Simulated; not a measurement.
# Cost against accuracy in the optics of BeTe

Settings are changed, step by step, from a base run on BeTe. The cell comes from an older database entry, whose edges can differ from later determinations, mostly by under a per cent.

Main program and level: unnamed code; DFT, r2SCAN, plane-wave PAW, default files, scalar-relativistic, independent-particle optical response without local fields.

The database entry behind the starting cell differs from later determinations by our own check (an axis about 1.5 % short against later determinations), so it need not match the best structure at ambient conditions.

### Step 1. The starting structure

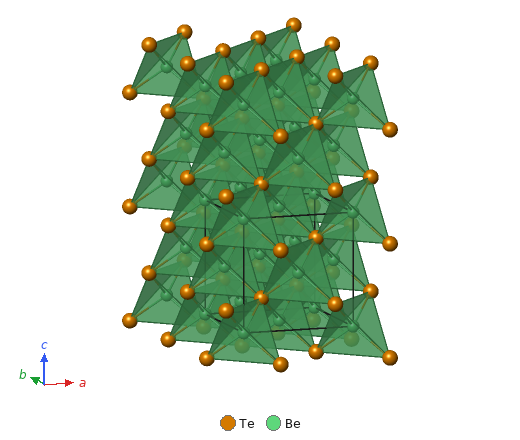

The cell as given, slightly off an axis (tellurium orange, beryllium green). 1×2×2 cells are drawn. This picture shows the conventional cell, with its axes. Some periodic images of atoms are drawn too.

As a file:

```cif
data_structure
_symmetry_space_group_name_H-M 'F-43m'
_symmetry_Int_Tables_number 216
_cell_length_a 5.5400
_cell_length_b 5.5400
_cell_length_c 5.5400
_cell_angle_alpha 90.000
_cell_angle_beta 90.000
_cell_angle_gamma 90.000
_cell_volume 170.03
loop_
_atom_site_label
_atom_site_type_symbol
_atom_site_symmetry_multiplicity
_atom_site_Wyckoff_symbol
_atom_site_fract_x
_atom_site_fract_y
_atom_site_fract_z
_atom_site_occupancy
Te1 Te 4 c 0.25000 0.25000 0.25000 1
Be1 Be 4 a 0.00000 0.00000 0.00000 1
```

### Step 2. Spectrum

The spectrum is a sum over vertical transitions between filled and empty bands at the fixed density, so many empty bands are needed.

Contents of input.yaml:

```yaml
crystal:
  lattice:
    - [0.0, 2.77, 2.77]
    - [2.77, 0.0, 2.77]
    - [2.77, 2.77, 0.0]
  atoms:
    - { symbol: Te, position: [0.75, 0.75, 0.75] }
    - { symbol: Be, position: [0.0, 0.0, 0.0] }
kpoints:
  mp_grid: { grid: [8, 8, 8] }
scf:
  occupations: { method: fixed }
hamiltonian:
  xc: r2scan
  pseudopotentials: { kind: paw }
output:
  optics:
    e_range: [0, 14]
    de: 0.05
    sigma: 0.1
    nscf_kmesh: { grid: [8, 8, 8] }
    bands: { spectra_wanted_up_to: 14 }
```

Started as:

```bash
$ dft run input.yaml --threads 4 --pin off --max-ram 8192MiB --backend cpu --events-out ev --progress --plain --runs-dir out
```

Numbers of over 12 decimals in the logs are rounded to 6 here.

Output:

```text
[...]
Crystal: 2 atoms, lattice volume = 42.508 Å³
Basis set: ecut = 500 eV, 1067 PW (Γ), exchange–correlation on 120×120×120 points (64 copies of the dense FFT grid, shifted against one another)
Bands: 13, of which v1, the nominal top of the filled ones, is band 9 counted from 1 (8 counted from 0)
[...]
Space group: F-43m (ITA 216), of the structure as read, at distance tolerance 3.5e-5 Å
k-points: 29 of 512 (time reversal used)
[...]
preconditioner: auto → none  [insulator: Δε(μ)=2.160 eV  Ē_g=11.278 eV  n_scr=14 (ndim 8)  ℏωp=16.1 eV  f_vac=0.008  ε∞_Penn≈3.0]
[...]
SCF 1 converged in 8 iterations: F = -7089.054971 eV  dr2 = 9.60e-13
[...]
SCF converged after 8 iterations
Free energy (F): -7089.054971 eV
[...]
Fermi energy:    7.938795 eV
[...]
(head of the table of spectra)
# eps_inf(xx yy zz) = 7.241127 7.241127 7.241127
# eps_inf_bands = all
# eps_inf_summed_bands(xx yy zz) = 7.175688 7.175688 7.175688
# eps_inf_completed(xx yy zz) = 7.241127 7.241127 7.241127
# k_sum = mesh_cells
# eps2_relative_error = 0.0033
# eps_inf_relative_error = 0.0039
# f_sum_n_eff(xx yy zz) = 11.330488 11.330488 11.330488 of n_electrons = 18.000000
# f_sum_n_eff_momentum_only(xx yy zz) = 7.146656 7.146656 7.146656
# n_bands = 24
# n_bands_set_by = photon_energy
# valid_up_to_ev = 22.854844
# evaluated_top_ev = 64.100000
# all_electron_strengths = true
# band_completion = completed
# lanczos_steps = 6
# wanted_up_to_ev = 14.000000
# change_inside_cells = 0.0001 (estimated)
```

Elapsed: 7.8 s, on 4 threads of Intel Xeon at 2.70GHz, shared host; peak memory 0.68 GiB; 27 s of CPU time.

Read-outs, printed or worked out from the files:

```
electronic dielectric constant ε∞, mean over x, y and z (by symmetry where fewer were run) : 7.241
absorption onset, first axis (α over 10⁴ cm⁻¹, or the direct gap if that lies higher)      : 3.973 eV
main peak of Im epsilon, first axis                                                        : 5.585 eV
least direct gap on the mesh                                                               : 3.973 eV
bands summed                                                                               : 24
spectra valid up to                                                                        : 22.85 eV
program's estimate of the k-sum error in Im epsilon                                        : 0.33 %
electrons in the f-sum                                                                     : 11.33
```

The Im ε, any direction has structure finer than the step of the table below, so its rows give means over 1 eV, whole bins alone (the curve runs from 0 to 14 eV). Peaks (eV: height): 5.6: 37.8.

Im ε, any direction against photon energy; means over each step:

| photon energy (eV) | Im ε, any direction |
| --- | --- |
| 3 | 0 |
| 4 | 1.89 |
| 5 | 14.4 |
| 6 | 20.8 |
| 7 | 8.93 |
| 8 | 4.66 |
| 9 | 2.78 |
| 10 | 2.03 |
| 11 | 1.48 |
| 12 | 1.06 |
| 13 | 0.794 |

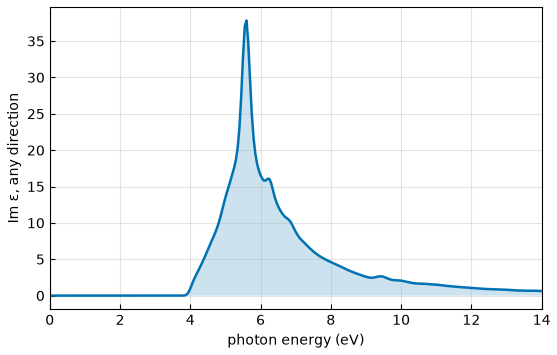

Im ε, any direction against photon energy.

### Step 3. Scissors of 0.4 eV

A scissors shift moves all empty bands up rigidly, as a cheap stand-in for the quasiparticle correction.

Edit input.yaml of step 2 so:

```diff
@@ -20,2 +20,3 @@
     sigma: 0.1
+    scissors: 0.4
     nscf_kmesh: { grid: [8, 8, 8] }
```

Output:

```text
[...]
Crystal: 2 atoms, lattice volume = 42.508 Å³
Basis set: ecut = 500 eV, 1067 PW (Γ), exchange–correlation on 120×120×120 points (64 copies of the dense FFT grid, shifted against one another)
Bands: 13, of which v1, the nominal top of the filled ones, is band 9 counted from 1 (8 counted from 0)
[...]
k-points: 29 of 512 (time reversal used)
[...]
SCF 1 converged in 8 iterations: F = -7089.054971 eV  dr2 = 9.60e-13
[...]
SCF converged after 8 iterations
Free energy (F): -7089.054971 eV
[...]
Fermi energy:    7.938795 eV
[...]
(head of the table of spectra)
# eps_inf(xx yy zz) = 6.857239 6.857239 6.857239
# eps_inf_bands = all
# eps_inf_summed_bands(xx yy zz) = 6.788482 6.788482 6.788482
# eps_inf_completed(xx yy zz) = 6.857239 6.857239 6.857239
# k_sum = mesh_cells
# eps2_relative_error = 0.0033
# eps_inf_relative_error = 0.0038
# f_sum_n_eff(xx yy zz) = 10.980170 10.980170 10.980170 of n_electrons = 18.000000
# f_sum_n_eff_momentum_only(xx yy zz) = 7.085970 7.085970 7.085970
# n_bands = 23
# n_bands_set_by = photon_energy
# valid_up_to_ev = 22.489969
# evaluated_top_ev = 62.900000
# all_electron_strengths = true
# band_completion = completed
# lanczos_steps = 7
# wanted_up_to_ev = 14.000000
# change_inside_cells = 0.0001 (estimated)
```

Run time: 8.4 s. Hardware: 4 threads; peak memory 0.68 GiB.

This step gave:

```
electronic dielectric constant ε∞, mean over x, y and z (by symmetry where fewer were run) : 6.857
absorption onset, first axis (α over 10⁴ cm⁻¹, or the direct gap if that lies higher)      : 4.373 eV
main peak of Im epsilon, first axis                                                        : 5.985 eV
least direct gap on the mesh                                                               : 4.373 eV
bands summed                                                                               : 23
spectra valid up to                                                                        : 22.49 eV
electrons in the f-sum                                                                     : 10.98
```

The Im ε has structure finer than the step of the table below, so its rows give means over 1 eV, whole bins alone (the curve runs from 0 to 14 eV). Peaks (eV: height): base run 5.6: 37.8; scissors of 0.4 eV 6.0: 37.8.

The runs together. The Im ε by photon energy; means over each step:

| photon energy (eV) | base run | scissors of 0.4 eV |
| --- | --- | --- |
| 3 | 0 | 0 |
| 4 | 1.89 | 0.218 |
| 5 | 14.4 | 7.84 |
| 6 | 20.8 | 23.1 |
| 7 | 8.93 | 12.1 |
| 8 | 4.66 | 5.89 |
| 9 | 2.78 | 3.34 |
| 10 | 2.03 | 2.34 |
| 11 | 1.48 | 1.65 |
| 12 | 1.06 | 1.22 |
| 13 | 0.794 | 0.889 |

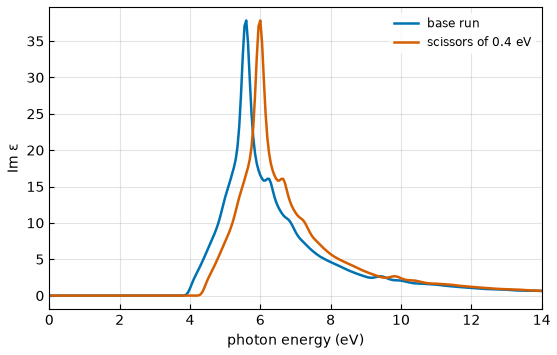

Im ε, plotted against photon energy.

ε∞ goes from 7.24 to 6.86, the least direct gap goes from 3.97 to 4.37 eV, the onset goes from 3.97 to 4.37 eV and the main peak goes from 5.59 to 5.99 eV, at about the same cost.

### Step 4. Scissors of 0.8 eV

Edit input.yaml of step 3 so:

```diff
@@ -20,3 +20,3 @@
     sigma: 0.1
-    scissors: 0.4
+    scissors: 0.8
     nscf_kmesh: { grid: [8, 8, 8] }
```

Output:

```text
[...]
Crystal: 2 atoms, lattice volume = 42.508 Å³
Basis set: ecut = 500 eV, 1067 PW (Γ), exchange–correlation on 120×120×120 points (64 copies of the dense FFT grid, shifted against one another)
Bands: 13, of which v1, the nominal top of the filled ones, is band 9 counted from 1 (8 counted from 0)
[...]
k-points: 29 of 512 (time reversal used)
[...]
SCF 1 converged in 8 iterations: F = -7089.054971 eV  dr2 = 9.60e-13
[...]
SCF converged after 8 iterations
Free energy (F): -7089.054971 eV
[...]
Fermi energy:    7.938795 eV
[...]
(head of the table of spectra)
# eps_inf(xx yy zz) = 6.520179 6.520179 6.520179
# eps_inf_bands = all
# eps_inf_summed_bands(xx yy zz) = 6.451791 6.451791 6.451791
# eps_inf_completed(xx yy zz) = 6.520179 6.520179 6.520179
# k_sum = mesh_cells
# eps2_relative_error = 0.0033
# eps_inf_relative_error = 0.0039
# f_sum_n_eff(xx yy zz) = 10.980170 10.980170 10.980170 of n_electrons = 18.000000
# f_sum_n_eff_momentum_only(xx yy zz) = 7.085970 7.085970 7.085970
# n_bands = 23
# n_bands_set_by = photon_energy
# valid_up_to_ev = 22.889969
# evaluated_top_ev = 63.300000
# all_electron_strengths = true
# band_completion = completed
# lanczos_steps = 6
# wanted_up_to_ev = 14.000000
# change_inside_cells = 0.0001 (estimated)
```

Run time: 7.7 s. Hardware: 4 threads; peak memory 0.68 GiB.

Numbers from this step:

* electronic dielectric constant ε∞, mean over x, y and z (by symmetry where fewer were run): 6.520
* absorption onset, first axis (α over 10⁴ cm⁻¹, or the direct gap if that lies higher): 4.773 eV
* main peak of Im epsilon, first axis: 6.385 eV
* least direct gap on the mesh: 4.773 eV
* spectra valid up to: 22.89 eV

The Im ε has structure finer than the step of the table below, so its rows give means over 1 eV, whole bins alone (the curve runs from 0 to 14 eV). Peaks (eV: height): base run 5.6: 37.8; scissors of 0.8 eV 6.4: 37.8.

The runs together. Table of Im ε by photon energy; means over each step:

| photon energy (eV) | base run | scissors of 0.8 eV |
| --- | --- | --- |
| 3 | 0 | 0 |
| 4 | 1.89 | 0 |
| 5 | 14.4 | 3.37 |
| 6 | 20.8 | 19.9 |
| 7 | 8.93 | 16.1 |
| 8 | 4.66 | 7.78 |
| 9 | 2.78 | 4.17 |
| 10 | 2.03 | 2.61 |
| 11 | 1.48 | 1.87 |
| 12 | 1.06 | 1.39 |
| 13 | 0.794 | 0.996 |

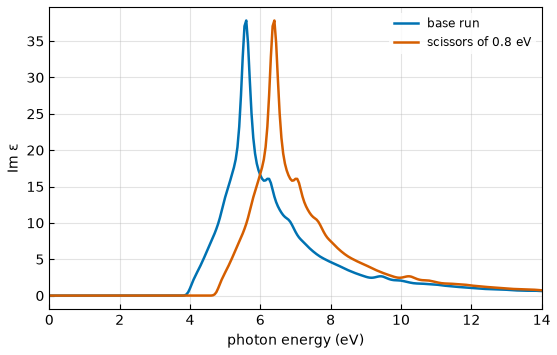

Im ε against photon energy.

ε∞ goes from 7.24 to 6.52, the least direct gap goes from 3.97 to 4.77 eV, the onset goes from 3.97 to 4.77 eV and the main peak goes from 5.59 to 6.39 eV, at about the same cost.

### Step 5. Scissors of 1.2 eV

Edit input.yaml of step 4 so:

```diff
@@ -20,3 +20,3 @@
     sigma: 0.1
-    scissors: 0.8
+    scissors: 1.2
     nscf_kmesh: { grid: [8, 8, 8] }
```

Output:

```text
[...]
Crystal: 2 atoms, lattice volume = 42.508 Å³
Basis set: ecut = 500 eV, 1067 PW (Γ), exchange–correlation on 120×120×120 points (64 copies of the dense FFT grid, shifted against one another)
Bands: 13, of which v1, the nominal top of the filled ones, is band 9 counted from 1 (8 counted from 0)
[...]
k-points: 29 of 512 (time reversal used)
[...]
SCF 1 converged in 8 iterations: F = -7089.054971 eV  dr2 = 9.60e-13
[...]
SCF converged after 8 iterations
Free energy (F): -7089.054971 eV
[...]
Fermi energy:    7.938795 eV
[...]
(head of the table of spectra)
# eps_inf(xx yy zz) = 6.221495 6.221495 6.221495
# eps_inf_bands = all
# eps_inf_summed_bands(xx yy zz) = 6.153540 6.153540 6.153540
# eps_inf_completed(xx yy zz) = 6.221495 6.221495 6.221495
# k_sum = mesh_cells
# eps2_relative_error = 0.0033
# eps_inf_relative_error = 0.0039
# f_sum_n_eff(xx yy zz) = 10.980170 10.980170 10.980170 of n_electrons = 18.000000
# f_sum_n_eff_momentum_only(xx yy zz) = 7.085970 7.085970 7.085970
# n_bands = 23
# n_bands_set_by = photon_energy
# valid_up_to_ev = 23.289969
# evaluated_top_ev = 63.700000
# all_electron_strengths = true
# band_completion = completed
# lanczos_steps = 6
# wanted_up_to_ev = 14.000000
# change_inside_cells = 0.0001 (estimated)
```

Wall time 8.9 s (4 threads); peak memory 0.68 GiB; 31 s of CPU time.

Read-outs, printed or worked out from the files:

```
electronic dielectric constant ε∞, mean over x, y and z (by symmetry where fewer were run) : 6.221
absorption onset, first axis (α over 10⁴ cm⁻¹, or the direct gap if that lies higher)      : 5.173 eV
main peak of Im epsilon, first axis                                                        : 6.785 eV
least direct gap on the mesh                                                               : 5.173 eV
spectra valid up to                                                                        : 23.29 eV
```

The Im ε has structure finer than the step of the table below, so its rows give means over 1 eV, whole bins alone (the curve runs from 0 to 14 eV). Peaks (eV: height): base run 5.6: 37.8; scissors of 1.2 eV 6.8: 37.8.

The runs together. The Im ε by photon energy; means over each step:

| photon energy (eV) | base run | scissors of 1.2 eV |
| --- | --- | --- |
| 3 | 0 | 0 |
| 4 | 1.89 | 0 |
| 5 | 14.4 | 0.852 |
| 6 | 20.8 | 10.6 |
| 7 | 8.93 | 22.9 |
| 8 | 4.66 | 10.4 |
| 9 | 2.78 | 5.22 |
| 10 | 2.03 | 3.00 |
| 11 | 1.48 | 2.21 |
| 12 | 1.06 | 1.56 |
| 13 | 0.794 | 1.13 |

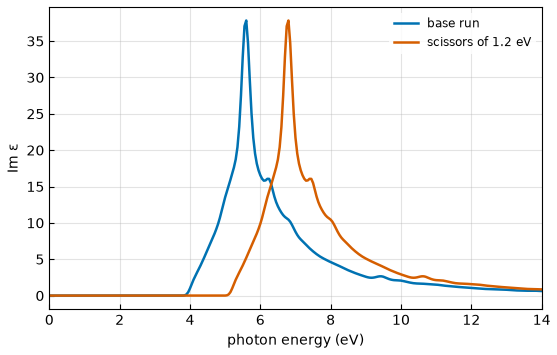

Im ε against photon energy.

ε∞ goes from 7.24 to 6.22, the least direct gap goes from 3.97 to 5.17 eV, the onset goes from 3.97 to 5.17 eV and the main peak goes from 5.59 to 6.79 eV, at about the same cost.

### Step 6. Scissors of 1.6 eV

The gap is opened by hand; the transitions move up and the static response falls.

Edit input.yaml of step 5 so:

```diff
@@ -20,3 +20,3 @@
     sigma: 0.1
-    scissors: 1.2
+    scissors: 1.6
     nscf_kmesh: { grid: [8, 8, 8] }
```

Output:

```text
[...]
Crystal: 2 atoms, lattice volume = 42.508 Å³
Basis set: ecut = 500 eV, 1067 PW (Γ), exchange–correlation on 120×120×120 points (64 copies of the dense FFT grid, shifted against one another)
Bands: 13, of which v1, the nominal top of the filled ones, is band 9 counted from 1 (8 counted from 0)
[...]
k-points: 29 of 512 (time reversal used)
[...]
SCF 1 converged in 8 iterations: F = -7089.054971 eV  dr2 = 9.60e-13
[...]
SCF converged after 8 iterations
Free energy (F): -7089.054971 eV
[...]
Fermi energy:    7.938795 eV
[...]
(head of the table of spectra)
# eps_inf(xx yy zz) = 5.954895 5.954895 5.954895
# eps_inf_bands = all
# eps_inf_summed_bands(xx yy zz) = 5.882872 5.882872 5.882872
# eps_inf_completed(xx yy zz) = 5.954895 5.954895 5.954895
# k_sum = mesh_cells
# eps2_relative_error = 0.0034
# eps_inf_relative_error = 0.0040
# f_sum_n_eff(xx yy zz) = 10.633725 10.633725 10.633725 of n_electrons = 18.000000
# f_sum_n_eff_momentum_only(xx yy zz) = 7.017508 7.017508 7.017508
# n_bands = 22
# n_bands_set_by = photon_energy
# valid_up_to_ev = 21.756174
# evaluated_top_ev = 63.900000
# all_electron_strengths = true
# band_completion = completed
# lanczos_steps = 6
# wanted_up_to_ev = 14.000000
# change_inside_cells = 0.0001 (estimated)
```

Wall time 8.2 s (4 threads); peak memory 0.68 GiB.

Numbers from this step:

```
electronic dielectric constant ε∞, mean over x, y and z (by symmetry where fewer were run) : 5.955
absorption onset, first axis (α over 10⁴ cm⁻¹, or the direct gap if that lies higher)      : 5.573 eV
main peak of Im epsilon, first axis                                                        : 7.185 eV
least direct gap on the mesh                                                               : 5.573 eV
bands summed                                                                               : 22
spectra valid up to                                                                        : 21.76 eV
program's estimate of the k-sum error in Im epsilon                                        : 0.34 %
electrons in the f-sum                                                                     : 10.63
```

(Continued in part 2 of 2.)

[Logs are printed without paths, hosts, clocks, repeated set-up lines and the standing remarks that a program may print on its own settings, such as how far it seeks lower states.]

[Hosts, paths, dates, database ids (printed as entryN), source tags and the programs' standing remarks are cut or masked in the printed files.]
